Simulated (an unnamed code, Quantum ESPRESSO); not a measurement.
# Lattice dynamics of GaP (F-43m) in two programs

How does GaP (F-43m) vibrate, and is this structure a minimum?

Method: DFT LDA, scalar-relativistic, plane waves, JTH PAW pseudopotentials, in Quantum ESPRESSO 7.5.

Experimental background.

“Temperature dependence of the optical phonon reflection band in GaP” (2021, arxiv:2105.06662) quotes from earlier work for GaP, zinc blende (literature value (Ref. 21), 300 K): Raman mode (TO at Gamma) 367.3 cm⁻¹; infrared mode (TO at Gamma) 366.3 ± 0.3 cm⁻¹.

Report form: the programs' logs are mostly left out.

### 1. The starting structure

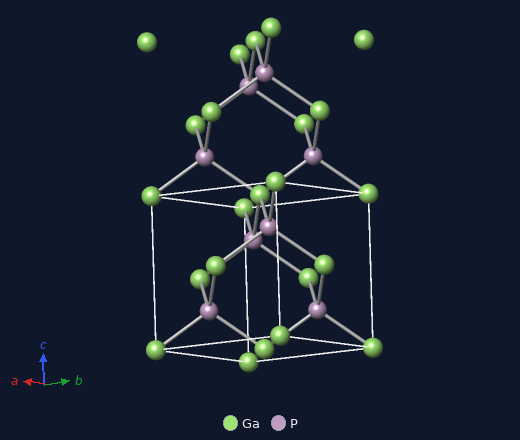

The starting structure, seen from a free direction (gallium green, phosphorus pink). 1×1×2 cells are drawn. This picture shows the conventional cell, with its axes. Bonds to atoms that aren't drawn are left out. Some periodic images of atoms are drawn too.

As a file:

```cif
data_structure
_symmetry_space_group_name_H-M 'F-43m'
_symmetry_Int_Tables_number 216
_cell_length_a 5.4505
_cell_length_b 5.4505
_cell_length_c 5.4505
_cell_angle_alpha 90.000
_cell_angle_beta 90.000
_cell_angle_gamma 90.000
_cell_volume 161.92
loop_
_atom_site_label
_atom_site_type_symbol
_atom_site_symmetry_multiplicity
_atom_site_Wyckoff_symbol
_atom_site_fract_x
_atom_site_fract_y
_atom_site_fract_z
_atom_site_occupancy
Ga1 Ga 4 a 0.00000 0.00000 0.00000 1
P1 P 4 d 0.25000 0.25000 0.75000 1
```

### 2. A probe with smearing

A cheap run with smearing and empty bands tells whether the crystal has a gap, which decides between fixed occupations and smearing later on.

The input, probe.in:

```
&CONTROL
  calculation = 'scf'
  prefix      = 'x'
  outdir      = './tmp'
  pseudo_dir  = './pseudo'
  tprnfor     = .true.
  tstress     = .true.
  verbosity   = 'high'
/
&SYSTEM
  ibrav       = 2
  celldm(1)   = 10.29995224
  nat         = 2
  ntyp        = 2
  ecutwfc     = 50.0
  ecutrho     = 250.0
  occupations = 'smearing'
  smearing    = 'gaussian'
  degauss     = 0.01
/
&ELECTRONS
  conv_thr         = 1.0d-07
  mixing_beta      = 0.7
  electron_maxstep = 100
/
ATOMIC_SPECIES
 Ga     69.7230  Ga.upf
 P      30.9738  P.upf
ATOMIC_POSITIONS crystal
 Ga     0.000000000   0.000000000   0.000000000
 P      0.250000000   0.250000000   0.250000000
K_POINTS automatic
 6 6 6 0 0 0
```

Started as:

```bash
OMP_NUM_THREADS=1 mpirun -n 4 pw.x -nk 4 -in probe.in > probe.out
```

The job ended after 3 s (4 MPI ranks of Arm Neoverse V1, shared host).

Read from the output:

```
volume per atom   : 20.24 Å³
pressure          : -2.923 GPa
gap on the k-mesh : 1.491 eV
```

A gap of 1.5 eV opens on this mesh, so the crystal is taken as an insulator; the start stands at -2.9 GPa.

### 3. Relaxation

The relaxation runs at a cutoff a fifth above that of the response, since stress converges more slowly with the basis than frequencies do. Forces and stress are brought to rest with tight thresholds.

The input, relax.in:

```
&CONTROL
  calculation   = 'vc-relax'
  prefix        = 'x'
  outdir        = './tmp'
  pseudo_dir    = './pseudo'
  tprnfor       = .true.
  tstress       = .true.
  forc_conv_thr = 2.0d-05
  etot_conv_thr = 1.0d-07
  nstep         = 40
/
&SYSTEM
  ibrav       = 2
  celldm(1)   = 10.29995224
  nat         = 2
  ntyp        = 2
  ecutwfc     = 60
  ecutrho     = 300.0
  occupations = 'fixed'
  nbnd        = 11
/
&ELECTRONS
  conv_thr         = 1.0d-11
  mixing_beta      = 0.7
  electron_maxstep = 100
/
&IONS
/
&CELL
  press_conv_thr = 0.2
/
ATOMIC_SPECIES
 Ga     69.7230  Ga.upf
 P      30.9738  P.upf
ATOMIC_POSITIONS crystal
 Ga     0.000000000   0.000000000   0.000000000
 P      0.250000000   0.250000000   0.250000000
K_POINTS automatic
 8 8 8 0 0 0
```

Started as:

```bash
OMP_NUM_THREADS=1 mpirun -n 4 pw.x -nk 4 -in relax.in > relax.out
```

Wall time 33 s (4 MPI ranks); 2.2 min of CPU time.

Relaxation path:

| step | energy less that of the first step (eV) | largest force (eV/Å) | pressure (GPa) | volume (Å³) |
| --- | --- | --- | --- | --- |
| 1 | 0.0000 | 0.0000 | -2.75 | 40.48 |
| 2 | -0.0077 | 0.0000 | -1.62 | 39.92 |
| 3 | -0.0115 | 0.0000 | 0.11 | 39.13 |
| 4 | -0.0115 | 0.0000 | 0.00 | 39.18 |
| 5 | -0.0115 | 0.0000 | 0.00 | 39.18 |
| 6 | -0.0115 | 0.0000 | -0.01 | 39.18 |

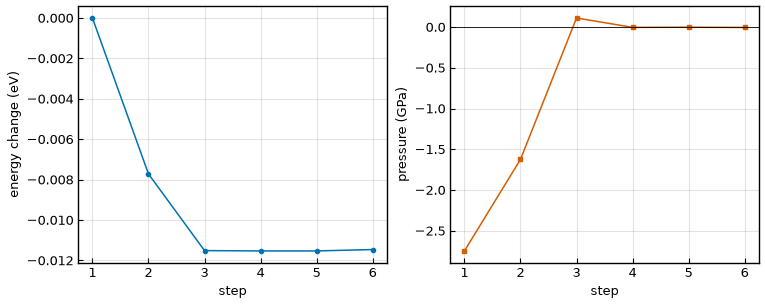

Energy and pressure along the relaxation.

| conventional cell, symmetrised | before | after | change |
| --- | --- | --- | --- |
| a (Å) | 5.451 | 5.391 | -1.1 % |
| b (Å) | 5.451 | 5.391 | -1.1 % |
| c (Å) | 5.451 | 5.391 | -1.1 % |
| volume (Å³/atom) | 20.24 | 19.59 | -3.2 % |

Final coordinates:

```xyz
2
Lattice="-2.6957 0.0000 2.6957 0.0000 2.6957 2.6957 -2.6957 2.6957 0.0000" Properties=species:S:1:pos:R:3 pbc="T T T"
Ga    0.0000    0.0000    0.0000
P    -1.3478    1.3478    1.3478
```

The last row of the table of steps is pw.x's closing run on a basis chosen anew for the final cell, so its energy can jump.

This step gave:

| Property | Result |
| --- | --- |
| volume per atom | 19.59 Å³ |
| pressure | -0.005 GPa |
| gap on the k-mesh | 1.431 eV |

The volume changes by -3.2 % from the cell with which this run began.

### 4. Self-consistent run for the response

The response is built on this ground state, so it is converged far tighter than an energy would need. With a gap, occupations are fixed, which also allows the response to an electric field.

The input, scf.in:

```
&CONTROL
  calculation = 'scf'
  prefix      = 'x'
  outdir      = './tmp'
  pseudo_dir  = './pseudo'
  tprnfor     = .true.
  tstress     = .true.
/
&SYSTEM
  ibrav       = 2
  celldm(1)   = 10.18811175
  nat         = 2
  ntyp        = 2
  ecutwfc     = 50.0
  ecutrho     = 250.0
  occupations = 'fixed'
  nbnd        = 11
/
&ELECTRONS
  conv_thr         = 1.0d-12
  mixing_beta      = 0.7
  electron_maxstep = 100
/
ATOMIC_SPECIES
 Ga     69.7230  Ga.upf
 P      30.9738  P.upf
ATOMIC_POSITIONS crystal
 Ga     0.000000000   0.000000000   0.000000000
 P      0.250000000   0.250000000   0.250000000
K_POINTS automatic
 8 8 8 0 0 0
```

Started as:

```bash
OMP_NUM_THREADS=1 mpirun -n 4 pw.x -nk 4 -in scf.in > scf.out
```

It took 5.5 s on 4 MPI ranks; 22 s of CPU time.

This step gave:

```yaml
pressure: -0.08300 GPa
```

The cell stands at -0.083 GPa, close enough for phonons.

### 5. Linear response on the mesh

Linear response treats each wavevector in the unit cell, with no supercell; the 4×4×4 mesh fixes the range of the force constants to be had.

The input, ph.in:

```
phonons
&INPUTPH
  prefix = 'x'
  outdir = './tmp'
  fildyn = 'x.dyn'
  tr2_ph = 1.0d-18
  epsil  = .true.
  ldisp  = .true.
  nq1    = 4
  nq2    = 4
  nq3    = 4
/
```

Started as:

```bash
OMP_NUM_THREADS=1 mpirun -n 4 ph.x -nk 4 -in ph.in > ph.out
```

Elapsed: 43 min, on 4 MPI ranks.

Numbers from this step:

- miss of the charge sum rule: 0.1300 e
- largest acoustic frequency at the zone centre before the sum rule: 0.66 cm⁻¹
- highest optical zone-centre mode (no LO-TO term): 364.8 cm⁻¹
- lowest optical zone-centre mode: 364.8 cm⁻¹
- mean high-frequency dielectric constant: 11.57
- largest Born charge in size (third of the trace): 2.179 e
- lowest mode on the q mesh (acoustic ones at the zone centre apart): 66.37 cm⁻¹

Frequencies (cm⁻¹) at each irreducible wavevector; negative means imaginary. Frequencies by wavevector:

| q (fractions) | star | mode 1 | mode 2 | mode 3 | mode 4 | mode 5 | mode 6 |
| --- | --- | --- | --- | --- | --- | --- | --- |
| 0 0 0 | 1 | 0.66 | 0.66 | 0.66 | 364.8 | 364.8 | 364.8 |
| 0 0 0.25 | 8 | 66.37 | 66.37 | 161.5 | 362.3 | 362.3 | 385.6 |
| 0 0 -0.5 | 4 | 78.86 | 78.86 | 233.3 | 362.7 | 362.7 | 370.6 |
| 0 0.25 0.25 | 6 | 89.02 | 89.02 | 166.6 | 360.3 | 360.3 | 387.4 |
| 0 0.25 -0.5 | 24 | 98.29 | 130.3 | 213.4 | 344.8 | 360.4 | 388.7 |
| 0 0.25 -0.25 | 12 | 94.03 | 130 | 192.6 | 346.1 | 358.8 | 391.9 |
| 0 -0.5 -0.5 | 3 | 101.3 | 101.3 | 251.4 | 362.1 | 362.1 | 366.9 |
| 0.25 -0.5 -0.25 | 6 | 123.3 | 142.5 | 216.5 | 328.4 | 364.2 | 393.3 |

Born charge (rows field, columns displacement), before the sum rule (e), principal values of the symmetric part by kind of site:

| atom | atoms with these values | low | middle | high | mean |
| --- | --- | --- | --- | --- | --- |
| Ga1 | 1 | 2.05 | 2.05 | 2.05 | 2.05 |
| P2 | 1 | -2.18 | -2.18 | -2.18 | -2.18 |

In full for P2:

```
-2.18  0.00  0.00
 0.00 -2.18  0.00
 0.00  0.00 -2.18
```

High-frequency dielectric tensor:

```
11.57  0.00  0.00
 0.00 11.57  0.00
 0.00  0.00 11.57
```

The acoustic modes at Γ come out as far as 0.7 cm⁻¹ from zero, where they should vanish, a small numerical error; the Born charges miss their sum rule by 0.13 e, too much: mesh or cutoff is short for the field response.

### 6. Force constants in real space

The dynamical matrices of the mesh are Fourier-transformed to force constants in real space, after the long-range dipole part is taken out.

The input, q2r.in:

```
&INPUT
  fildyn = 'x.dyn'
  zasr   = 'simple'
  flfrc  = 'x.fc'
/
```

Started as:

```bash
q2r.x < q2r.in > q2r.out
```

It took 0.47 s on 1 thread.

### 7. Interpolated phonon bands

From the force constants any wavevector is cheap; points of the mesh come back as solved, but for the sum rule and, in polar crystals, the LO-TO term at Γ; the rest is interpolation.

The input, matdyn.in:

```
&INPUT
  asr              = 'simple'
  flfrc            = 'x.fc'
  flfrq            = 'x.freq'
  flvec            = 'x.modes'
  q_in_band_form   = .true.
  q_in_cryst_coord = .true.
/
8
  0.0000000   0.0000000   0.0000000  12  ! GAMMA
  0.0000000   0.5000000   0.5000000  12  ! X
  0.0000000   0.6250000   0.3750000   1  ! U
 -0.3750000   0.3750000   0.0000000  12  ! K
  0.0000000   0.0000000   0.0000000  12  ! GAMMA
 -0.0000000   0.5000000  -0.0000000  12  ! L
 -0.2500000   0.5000000   0.2500000  12  ! W
  0.0000000   0.5000000   0.5000000   1  ! X
```

Started as:

```bash
matdyn.x -in matdyn.in > matdyn.out
```

Wall time 0.47 s (1 thread).

Numbers from this step:

* lowest frequency on the path: 0 cm⁻¹

Matdyn.x, sum rule simple. Phonon branches along the path, in cm⁻¹:

| point | branch 1 | branch 2 | branch 3 | branch 4 | branch 5 | branch 6 |
| --- | --- | --- | --- | --- | --- | --- |
| Γ | 0 | 0 | 0 | 365 | 365 | 394 |
| X | 101 | 101 | 251 | 362 | 362 | 367 |
| U | 106 | 133 | 227 | 336 | 360 | 393 |
| jump to K | 106 | 133 | 227 | 336 | 360 | 393 |
| Γ | 0 | 0 | 0 | 365 | 365 | 394 |
| L | 79 | 79 | 233 | 363 | 363 | 371 |
| W | 123 | 142 | 216 | 328 | 364 | 393 |
| X | 101 | 101 | 251 | 362 | 362 | 367 |

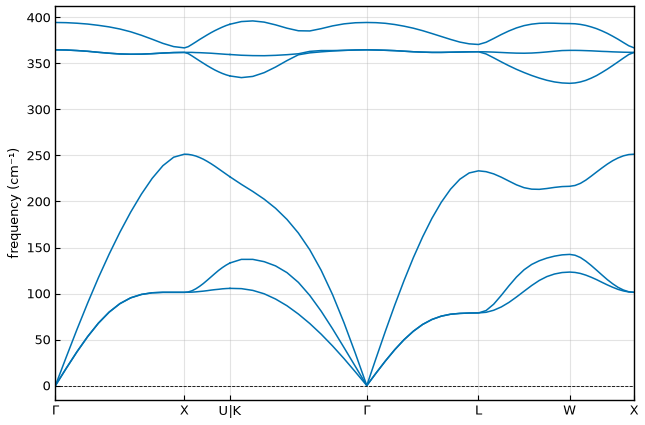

Phonon branches along the path.

All branches are real along the path.

### 8. Sums over the zone

Sums over the zone need many more wavevectors than were solved, so the interpolation is sampled on a dense mesh.

The input, matdyn.in:

```
&INPUT
  asr    = 'simple'
  flfrc  = 'x.fc'
  dos    = .true.
  fldos  = 'x.dos'
  nk1    = 14
  nk2    = 14
  nk3    = 14
  deltaE = 1.0
/
```

Started as:

```bash
matdyn.x -in matdyn.in > matdyn.out
```

It took 3 s on 1 thread.

Read from the output:

| Quantity | Value |
| --- | --- |
| share of modes beyond 3i cm⁻¹ on the dense interpolated mesh | 0 |
| zero-point energy per atom | 46.91 meV |
| heat capacity at 300 K | 21.66 J/(mol atoms K) |
| vibrational entropy at 300 K | 25.79 J/(mol atoms K) |

The phonon density of states has structure finer than the step of the table below, so its rows give means over 20 cm⁻¹, whole bins alone (the curve runs from 0 to 396 cm⁻¹). Peaks (cm⁻¹: height): total 362.0: 0.458, 386.0: 0.0980; Ga 104.0: 0.0415, 214.0: 0.0384, 362.0: 0.108, 386.0: 0.0175; P 362.0: 0.350, 386.0: 0.0805.

Tetrahedra. Phonon density of states against wavenumber; means over each step; values in 1/cm⁻¹/cell:

| wavenumber (cm⁻¹) | total | Ga | P |
| --- | --- | --- | --- |
| 20 | 2.3e-4 | 1.6e-4 | 6.8e-5 |
| 40 | 0.00139 | 9.8e-4 | 4.1e-4 |
| 60 | 0.00445 | 0.00320 | 0.00125 |
| 80 | 0.0178 | 0.0132 | 0.00457 |
| 100 | 0.0388 | 0.0302 | 0.00867 |
| 120 | 0.0281 | 0.0226 | 0.00547 |
| 140 | 0.0134 | 0.0110 | 0.00245 |
| 160 | 0.00294 | 0.00230 | 6.4e-4 |
| 180 | 0.00521 | 0.00428 | 9.2e-4 |
| 200 | 0.0118 | 0.0105 | 0.00133 |
| 220 | 0.0227 | 0.0216 | 0.00111 |
| 240 | 0.00323 | 0.00314 | 9.3e-5 |
| 260 | 7.0e-6 | 7.0e-6 | 0 |
| 280 | 0 | 0 | 0 |
| 300 | 0 | 0 | 0 |
| 320 | 1.1e-4 | 1.0e-6 | 1.1e-4 |
| 340 | 0.0252 | 0.00191 | 0.0233 |
| 360 | 0.0790 | 0.0179 | 0.0611 |
| 380 | 0.0329 | 0.00539 | 0.0275 |

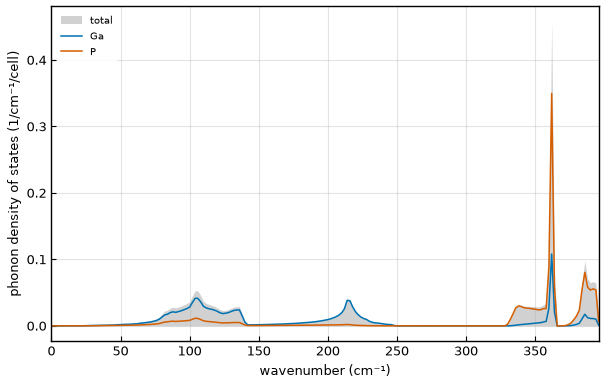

Phonon density of states, plotted against wavenumber.

Harmonic thermodynamic functions per atom, summed over the density of states scaled to three modes an atom; melting is ignored. Thermodynamic functions:

| T (K) | F_vib (meV/atom) | S (J/mol-atom/K) | C_V (J/mol-atom/K) |
| --- | --- | --- | --- |
| 0 | 46.91 | 0 | 0 |
| 50 | 46.62 | 2.106 | 4.703 |
| 100 | 44.2 | 7.316 | 10.82 |
| 200 | 31.16 | 17.58 | 18.59 |
| 300 | 8.51 | 25.79 | 21.66 |
| 400 | -21.68 | 32.23 | 22.99 |
| 500 | -57.87 | 37.44 | 23.66 |
| 600 | -98.99 | 41.79 | 24.04 |
| 700 | -144.3 | 45.51 | 24.27 |
| 800 | -193.2 | 48.76 | 24.43 |
| 900 | -245.2 | 51.65 | 24.53 |
| 1000 | -300.1 | 54.24 | 24.61 |

At 300 K the heat capacity has reached 87 % of the Dulong-Petit value.

### 9. Zone-centre analysis

A rigid shift of the crystal must cost nothing, but grids and finite bases break this; the acoustic sum rule is imposed before the matrix is diagonalised again. With Born charges the intensities follow, and the static dielectric tensor.

The input, dynmat.in:

```
&INPUT
  fildyn = 'x.dyn1'
  asr    = 'simple'
  fileig = 'dynmat.eig'
  lperm  = .true.
/
```

Started as:

```bash
dynmat.x -in dynmat.in > dynmat.out
```

Run time: 0.45 s. Hardware: 1 thread.

Numbers from this step:

```
mean static dielectric constant : 13.53
```

Unit eigenvectors of the mass-weighted matrix after the sum rule; no LO-TO term. Modes at Γ, with each element's share of the kinetic energy:

| mode | frequency (cm⁻¹) | symmetry | Ga % | P % |
| --- | --- | --- | --- | --- |
| 1 | 0.0 | acoustic | 69 | 31 |
| 2 | 0.0 | acoustic | 69 | 31 |
| 3 | 0.0 | acoustic | 69 | 31 |
| 4 | 364.8 | T2 | 31 | 69 |
| 5 | 364.8 | T2 | 31 | 69 |
| 6 | 364.8 | T2 | 31 | 69 |

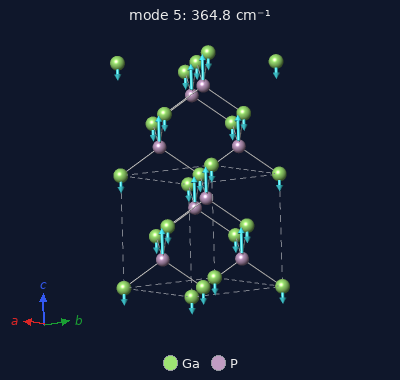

Displacement patterns of mode 5 at Γ; arrows are exaggerated. Bonds to atoms that aren't drawn are left out. 1×1×2 conventional cells are drawn. Some periodic images of atoms are drawn too.

Degenerate modes summed, no LO-TO term. Infrared lines, with heights relative to the strongest:

| position (cm⁻¹) | lines merged | label | IR intensity, relative |
| --- | --- | --- | --- |
| 365 | 3 | T2 | 100 |

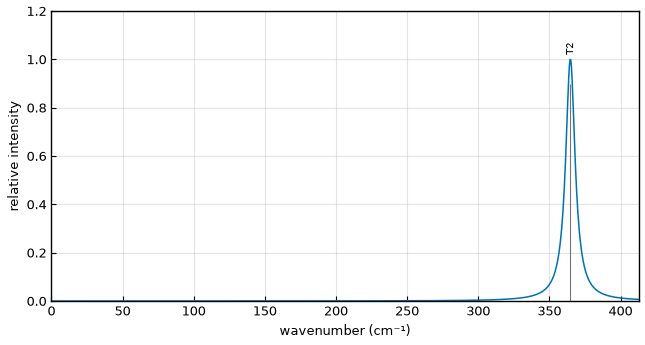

The infrared spectrum, broadened with Lorentzians of width 8 cm⁻¹; bars mark the lines.

Static dielectric tensor (ions relaxed, fixed cell):

```
13.53  0.00  0.00
 0.00 13.53  0.00
 0.00  0.00 13.53
```

The rule moves no optical mode by more than 0.1 cm⁻¹.

### 10. Sum rules set otherwise: a sum rule for molecules or wires on a crystal

This rule also removes rotations, which suits molecules and not a crystal; it is tried to see the harm.

The input, dynmat.in:

```
&INPUT
  fildyn = 'x.dyn1'
  asr    = 'zero-dim'
  fileig = 'dynmat.eig'
  lperm  = .true.
/
```

Started as:

```bash
dynmat.x -in dynmat.in > dynmat.out
```

Run time: 0.45 s. Hardware: 1 thread.

The program raised no error, yet the settings are not those of a careful run.

The fault: a sum rule for molecules or wires on a crystal; 2 optical modes are projected out to zero frequency, as if they were rotations, and the static dielectric tensor is spoilt.

For a crystal the rule has to be 'simple' or 'crystal'.

Zone-centre frequencies as printed; negative means imaginary. Modes:

| mode | frequency (cm⁻¹) |
| --- | --- |
| 1 | 0 |
| 2 | 0 |
| 3 | 0 |
| 4 | 0 |
| 5 | 0 |
| 6 | 364.8 |

### 11. Sum rules set otherwise (asr no)

Without the rule the raw error of the acoustic modes shows.

The input, dynmat.in:

```
&INPUT
  fildyn = 'x.dyn1'
  asr    = 'no'
  fileig = 'dynmat.eig'
  lperm  = .true.
/
```

Started as:

```bash
dynmat.x -in dynmat.in > dynmat.out
```

It took 0.45 s on 1 thread.

This step gave:

```yaml
mean_static_dielectric_constant: 13.58
```

Zone-centre frequencies as printed; negative means imaginary. Modes:

| mode | frequency (cm⁻¹) |
| --- | --- |
| 1 | 0.66 |
| 2 | 0.66 |
| 3 | 0.66 |
| 4 | 364.8 |
| 5 | 364.8 |
| 6 | 364.8 |

Against the first rule no mode moves by more than 0.7 cm⁻¹.

### 12. Modes along a direction of q (1 0 0)

A longitudinal polar mode sets up a macroscopic field that stiffens it; the term hangs on the direction from which q goes to zero.

The input, dynmat.in:

```
&INPUT
  fildyn = 'x.dyn1'
  asr    = 'simple'
  fileig = 'dynmat.eig'
  q(1)   = 1.0
  q(2)   = 0.0
  q(3)   = 0.0
/
```

Started as:

```bash
dynmat.x -in dynmat.in > dynmat.out
```

Wall time 0.45 s (1 thread).

Numbers from this step:

```yaml
highest_mode_moved_by_the_lo_to_term: 394.5 cm⁻¹
```

Zone-centre frequencies as printed; negative means imaginary. Modes:

| mode | frequency (cm⁻¹) |
| --- | --- |
| 1 | 0 |
| 2 | 0 |
| 3 | 0 |
| 4 | 364.8 |
| 5 | 364.8 |
| 6 | 394.5 |

The field moves one mode, from 365 to 394 cm⁻¹; the others stay.

### 13. The dispersion under another sum rule (asr all)

The sum rule corrects the force constants themselves, so it can shift branches at any wavevector, low ones most.

The input, matdyn.in:

```
&INPUT
  asr              = 'all'
  flfrc            = 'x.fc'
  flfrq            = 'x.freq'
  flvec            = 'x.modes'
  q_in_band_form   = .true.
  q_in_cryst_coord = .true.
/
8
  0.0000000   0.0000000   0.0000000   8  ! GAMMA
  0.0000000   0.5000000   0.5000000   8  ! X
  0.0000000   0.6250000   0.3750000   1  ! U
 -0.3750000   0.3750000   0.0000000   8  ! K
  0.0000000   0.0000000   0.0000000   8  ! GAMMA
 -0.0000000   0.5000000  -0.0000000   8  ! L
 -0.2500000   0.5000000   0.2500000   8  ! W
  0.0000000   0.5000000   0.5000000   1  ! X
```

Started as:

```bash
matdyn.x -in matdyn.in > matdyn.out
```

Elapsed: 0.48 s, on 1 thread.

At the labelled points the branches move by no more than 0.1 cm⁻¹. The log warns that this rule wants the long-range part of the force constants stored apart (write_lr, read_lr) in a polar crystal, which was not done.

(Continued in part 2 of 2.)

[Host names and launcher messages were left out of these logs when they were recorded.]

[Logs are printed without paths, hosts, clocks, repeated set-up lines and the standing remarks that a program may print on its own settings, such as how far it seeks lower states.]

[Hosts, paths, dates, database ids (printed as entryN), source tags and the programs' standing remarks are cut or masked in the printed files.]
